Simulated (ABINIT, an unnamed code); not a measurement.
# Excitons of AlP (F-43m): kernels and approximations, part 3 of 3

Wanted: excitons and ε₂ of AlP (F-43m), with cost.

ABINIT 10.8.3.22 (patched build) and the unnamed code; PBE and many-body steps on it, plane waves. Known limits of the many-body steps: not at the basis limit; coarse k mesh; bindings not settled in the k mesh.

So far. Step 13 (Empty states on the mesh, 8×8×8 mesh, 18 bands): On this mesh the gap is 1.605 eV.

The database entry behind the starting cell differs from later determinations by our own check (0.1 to 0.3 % short, probably kX units), so it need not match the best structure at ambient conditions.

### Step 14. Denser, shifted k mesh (8×8×8)

This step: Bethe-Salpeter equation on PBE with a scissors shift, plane waves, norm-conserving pseudopotentials.

run.abi

```
acell 3*1.0 Angstrom
rprim 
  -0.000000000000 2.725500000000 2.725500000000
  2.725500000000 -0.000000000000 2.725500000000
  2.725500000000 2.725500000000 -0.000000000000
ntypat 2
znucl 13 15
natom 2
typat 1 2
xred 
  0.000000000000 0.000000000000 0.000000000000
  0.250000000000 0.250000000000 0.250000000000
pp_dirpath "pseudos"
pseudos "Al.upf, P.upf"
ecut 18
ngkpt 8 8 8
nshiftk 1
shiftk 0.11 0.21 0.31
kptopt 3
chksymbreak 0
istwfk *1
occopt 1
irdwfk 1
optdriver 99
bs_calctype 1
mbpt_sciss 0.710 eV
bs_loband 2
nband 8
bs_exchange_term 1
bs_coulomb_term 21
bs_coupling 0
bs_algorithm 2
bs_freq_mesh 0 10 0.1 eV
zcut 0.15 eV
ecuteps 3
ecutwfn 12
inclvkb 2
mdf_epsinf 8.07
irdden 1
bs_haydock_niter 300
bs_haydock_tol -0.02 0
indata_prefix "in"
outdata_prefix "out"
tmpdata_prefix "tmp"
```

Command:

```bash
$ abinit run.abi > log
```

Numbers of over 12 decimals in the logs are rounded to 6 here.

The program printed:

```text
.Version 10.8.3.22 of ABINIT. v10.8.2 released Aug 2026.

 Symmetries : space group F-4 3 m (#216); Bravais cF (face-center cubic)
[... echo of the input left out ...]
== DATASET  1 ==================================================================
-   mpi_nproc: 1, omp_nthreads: -1 (-1 if OMP is not activated)

--- !DatasetInfo
iteration_state: {dtset: 1, }
dimensions: {natom: 2, nkpt: 512, mband: 8, nsppol: 1, nspinor: 1, nspden: 1, mpw: 554, }
cutoff_energies: {ecut:  12.0, pawecutdg:  -1.0, }
[...]
0.1000   8.6020   0.0100   7.6388   0.0065   8.3002   0.0090
   0.2000   8.6120   0.0201   7.6453   0.0130   8.3091   0.0180
[...]
0.8000   8.8178   0.0853   7.7778   0.0544   8.4929   0.0759
   0.9000   8.8784   0.0976   7.8164   0.0619   8.5469   0.0868

== END DATASET(S) ==============================================================
================================================================================

 -outvars: echo values of variables after computation  --------
           etotal      0.0000000000E+00
            nband           8
             nkpt         512
          spgroup         216
 [... the other variables as echoed above ...]

 Calculation completed.
```

This step gave:

```yaml
direct_gap_of_the_transition_levels: 4.130 eV
transitions_in_the_window: 6144
coulomb_term_of_one_mesh_cell: 0.1844 eV
```

Mean over the three Cartesian directions of q; broadening 0.15 eV; transition window only. Limits: finite bands, cutoff and mesh; exciton not shown settled in the k mesh. The ε₂ by photon energy; read off at these points:

```csv
photon energy (eV),BSE,no electron-hole interaction,"Kohn-Sham, no shift"
0.00,0,0,0
0.50,0.0457,0.0330,0.0511
1.00,0.098,0.0697,0.110
1.50,0.167,0.115,0.190
2.00,0.269,0.178,0.314
2.50,0.447,0.274,0.548
3.00,0.829,0.445,1.15
3.50,2.04,0.825,4.72
4.00,12.5,2.33,15.3
4.50,26.1,12.1,30.6
4.70,29.7,15.2,21.2
5.00,20.8,25.1,14.0
5.20,12.6,30.7,13.7
5.50,9.08,17.3,15.2
6.00,10.2,13.9,10.5
6.50,6.84,13.6,8.22
7.00,5.77,9.26,5.17
7.50,4.19,6.11,3.58
8.00,3.23,4.18,2.40
8.50,2.42,2.69,2.26
9.00,2.42,2.34,1.74
9.50,2.01,1.94,1.20
10.00,1.52,1.46,0.989
```

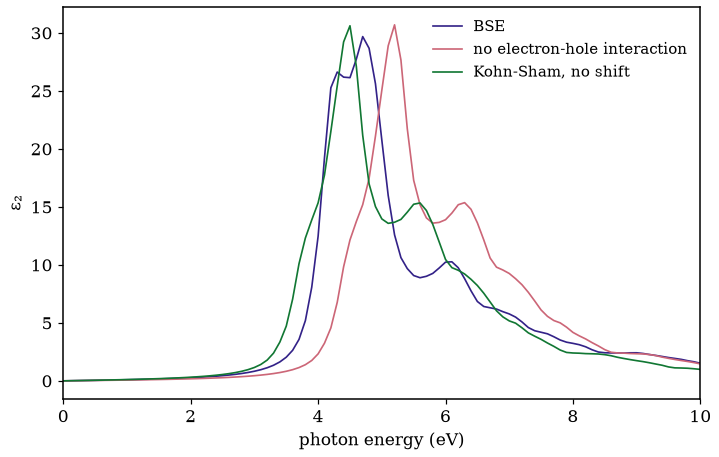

ε₂ against photon energy.

### Step 15. Negative scissors

Changes to run.abi since step 14:

```diff
@@ -15,6 +15,6 @@
 ecut 18
-ngkpt 8 8 8
+ngkpt 4 4 4
 nshiftk 1
-shiftk 0.11 0.21 0.31
-kptopt 3
+shiftk 0 0 0
+kptopt 1
 chksymbreak 0
@@ -25,18 +25,15 @@
 bs_calctype 1
-mbpt_sciss 0.710 eV
+mbpt_sciss -3.0 eV
 bs_loband 2
-nband 8
+nband 6
 bs_exchange_term 1
-bs_coulomb_term 21
+bs_coulomb_term 11
 bs_coupling 0
-bs_algorithm 2
-bs_freq_mesh 0 10 0.1 eV
+bs_algorithm 1
+bs_freq_mesh 0 3 0.05 eV
 zcut 0.15 eV
-ecuteps 3
+ecuteps 4
 ecutwfn 12
 inclvkb 2
-mdf_epsinf 8.07
-irdden 1
-bs_haydock_niter 300
-bs_haydock_tol -0.02 0
+irdscr 1
 indata_prefix "in"
```

Command:

```bash
$ abinit run.abi > log
```

The program printed:

```text
.Version 10.8.3.22 of ABINIT. v10.8.2 released Aug 2026.

 Symmetries : space group F-4 3 m (#216); Bravais cF (face-center cubic)
[... echo of the input left out ...]
== DATASET  1 ==================================================================
-   mpi_nproc: 1, omp_nthreads: -1 (-1 if OMP is not activated)

--- !DatasetInfo
iteration_state: {dtset: 1, }
dimensions: {natom: 2, nkpt: 8, mband: 6, nsppol: 1, nspinor: 1, nspden: 1, mpw: 560, }
cutoff_energies: {ecut:  12.0, pawecutdg:  -1.0, }
electrons: {nelect:   8.00000000E+00, charge:   0.00000000E+00, occopt:   1.00000000E+00, tsmear:   1.00000000E-02, }

 Exciton: Calculation of dielectric properties by solving the Bethe-Salpeter equation
 in frequency domain and reciprocal space on a transitions basis set.
 Based on a program developed by L. Reining, V. Olevano, F. Sottile,
 S. Albrecht, and G. Onida. Incorporated in ABINIT by M. Giantomassi.

.Using double precision arithmetic ; gwpc =  8

[... cell and pseudopotentials left out ...]
--------------------------------------------------------------------------------

 ==== K-mesh for the wavefunctions ====
 Number of points in the irreducible wedge :     8
[... list of points left out ...]
 Together with 24 symmetry operations and time-reversal symmetry
 yields    64 points in the full Brillouin Zone.

 ==== Q-mesh for the screening function ====
 Number of points in the irreducible wedge :     8
[... list of points left out ...]
 Together with 24 symmetry operations and time-reversal symmetry
 yields    64 points in the full Brillouin Zone.

 vcoul_init : cutoff-mode = AUXILIARY_FUNCTION
 q-points for optical limit:   1
     1)      0.000010    0.000020    0.000030
 setmesh: FFT mesh size selected  =    18x   18x   18
[...]
q = (  0.819719  0.000000  0.819719) [r.l.u.]
 q = (  0.819719  0.819719  0.000000) [r.l.u.]
 Number of electrons calculated from density =    7.9998; Expected =    8.0000
 average of density, n =  0.029276
 r_s =    2.0128
 omega_plasma =   16.5049 [eV]

. Writing resonant excitonic Hamiltonian on file out_BSR; file size=   0.00 [Gb].
 Direct diagonalization of the resonant excitonic Hamiltonian, Matrix size= 384
. Using LAPACK sequential version.
 Excitonic eigenvalues in eV up to n=   32
   0.03619   0.04083   0.04310   0.27183   0.27975   0.28193   0.29449   0.30118
   0.30256   0.32849   0.32995   0.39760   0.40560   0.40780   0.41951   0.42140
   0.42427   0.48726   0.49150   0.51396   0.51738   0.51826   0.52184   0.52933
   0.53067   0.53410   0.53531   0.53662   0.54406   0.54482   0.54631   0.54688

 First excitonic eigenvalue=    0.04 [eV]
 Last  excitonic eigenvalue=    7.77 [eV]

 GW  direct gap       0.00  0.00 [eV]
 EXC direct gap       0.04  0.00 [eV]
 EXC binding energy  -0.04  0.00 [eV]

 Excitonic eigenvalues up to the GW energy gap [eV]

 Macroscopic dielectric function:
 omega [eV] <KS_RPA_nlf>  <GW_RPA_nlf>  <BSE>
   0.0000  10.8830   0.0000  39.3391   0.0000  63.3960   0.0000
   0.0500  10.8844   0.0085  39.4492   1.0877  60.7276  10.6884
   0.1000  10.8887   0.0171  39.7699   2.2768  55.9144  17.6733
[...]
0.4000  10.9744   0.0696  41.0170  13.2295  16.9061  33.7864
   0.4500  10.9990   0.0787  41.9190  15.6554  12.9867  30.6489

 Writing KS-RPA macroscopic dielectric function without local fields to file: out_RPA_NLF_MDF
 Writing GW-RPA macroscopic dielectric function without local fields to file: out_GW_NLF_MDF
 Writing EXC Macroscopic dielectric function to file: out_EXC_MDF

== END DATASET(S) ==============================================================
================================================================================

 -outvars: echo values of variables after computation  --------
           etotal      0.0000000000E+00
            nband           6
             nkpt           8
          spgroup         216
 [... the other variables as echoed above ...]

 Calculation completed.
```

The run ended normally, though the input holds a fault or crude settings.

The fault put into this input: negative scissors.

### Step 16. The runs together

```csv
run,mesh,transitions,broadening (eV),direct gap (eV),lowest state (eV),binding (eV),mesh cell's term (eV),tallest peak (eV),height
excitons,4×4×4,768,0.15,4.035,3.741,0.295,0.279,4.00,47.7
triplet (no exchange term),4×4×4,384,0.15,4.035,3.698,0.338,0.279,-,-
beyond Tamm-Dancoff,4×4×4,384,0.15,4.035,3.750,0.285,0.279,4.00,45.0
RPA with local fields (no direct term),4×4×4,768,0.15,4.035,-,-,-,5.40,37.7
model screening,4×4×4,768,0.15,4.035,-,-,0.369,3.90,46.0
"denser, shifted k mesh (6×6×6)",6×6×6,2592,0.15,4.197,-,-,0.246,4.20,29.0
"denser, shifted k mesh (8×8×8)",8×8×8,6144,0.15,4.130,-,-,0.184,4.70,29.7
```

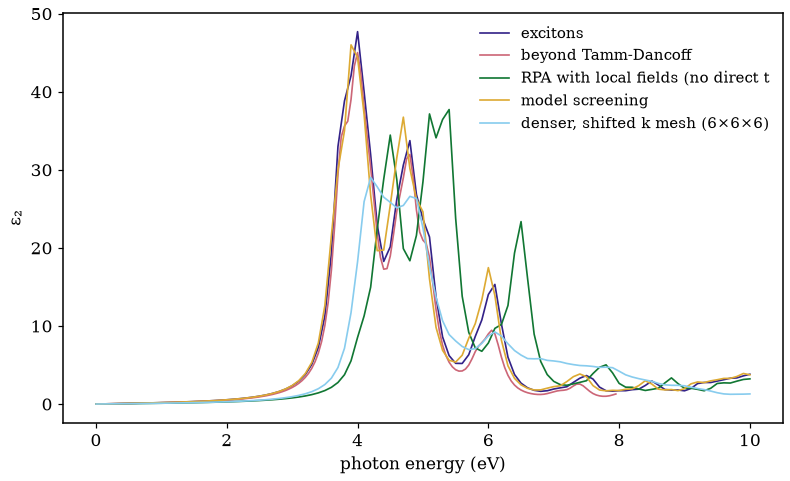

The spectra of the runs.

### Step 17. Results

| Quantity | Value |
| --- | --- |
| excitons | lowest state 3.741 eV (not settled in the k mesh) |
| triplet (no exchange term) | lowest state 3.698 eV (not settled in the k mesh) |
| beyond Tamm-Dancoff | lowest state 3.750 eV (not settled in the k mesh) |
| RPA with local fields (no direct term) | tallest peak 5.4 eV |
| model screening | tallest peak 3.9 eV |
| denser, shifted k mesh (6×6×6) | tallest peak 4.2 eV |
| denser, shifted k mesh (8×8×8) | tallest peak 4.7 eV |

**Reading.** On the 4×4×4 mesh the lowest exciton lies at 3.741 eV, 0.295 eV below the direct gap; one cell of the mesh carries a screened Coulomb term of 0.28 eV, so this binding is not shown settled. The rigid shift leaves the direct gap −0.18 eV from the G0W0 value, so all exciton energies with it are off by about as much; bindings are little touched. Triplet (no exchange term), against «excitons (4×4×4)»: the lowest state moves by −0.043 eV (keys changed: nband, bs_exchange_term and bs_freq_mesh). Triplets are dark. Beyond Tamm-Dancoff, against «excitons (4×4×4)»: the lowest state moves by +0.009 eV (keys changed: nband, bs_coupling and bs_freq_mesh). RPA with local fields (no direct term), against «excitons (4×4×4)»: the tallest peak goes from 4.00 eV to 5.40 eV (keys changed: bs_coulomb_term, bs_algorithm, bs_haydock_niter and bs_haydock_tol). Model screening, against «excitons (4×4×4)»: the tallest peak goes from 4.00 eV to 3.90 eV (keys changed: bs_coulomb_term, bs_algorithm, irdscr, mdf_epsinf, irdden, bs_haydock_niter and bs_haydock_tol). Denser, shifted k mesh (6×6×6), against «model screening (4×4×4)»: the tallest peak goes from 3.90 eV to 4.20 eV (keys changed: ngkpt, shiftk, kptopt and ecuteps). Denser, shifted k mesh (8×8×8), against «denser, shifted k mesh (6×6×6)»: the tallest peak goes from 4.20 eV to 4.70 eV (keys changed: ngkpt). For «beyond Tamm-Dancoff» the program prints the energy to 0.01 eV alone, so further digits and smaller shifts mean nothing. A rigid shift treats all transitions alike. In the G0W0 table the openings from the upper filled bands to the empty bands at the same k run from +0.84 to +0.98 eV (median +0.91), where the shift is +0.71 eV, so peaks stand off by such differences. Lines within a few meV of each other can be one level split by numerical noise, or distinct levels. Screening is static and electronic alone, and only transitions inside the band window count. The 4×4×4 mesh is coarse for this cell, which bears on the long-range parts of exchange and screening.

[Paths, hosts, dates, memory and timing lines, banners, echoed tables and standing remarks are left out of the program output.]

[Logs are printed without paths, hosts, clocks, repeated set-up lines and the standing remarks that a program may print on its own settings, such as how far it seeks lower states.]

[Runs of the session that timed out or met a known fault of the program may be left out.]

[Hosts, paths, dates, database ids (printed as entryN), source tags and the programs' standing remarks are cut or masked in the printed files.]

[G0W0 gaps are taken among the corrected bands and points alone; a level outside them can change the order at an edge.]

[Where the unnamed code stands beside ABINIT at settings called matched, ABINIT's density can come from a denser mesh and the files from another edition; pairs whose starting gaps differed by over 0.03 eV were left out, so agreement reads better than it is.]
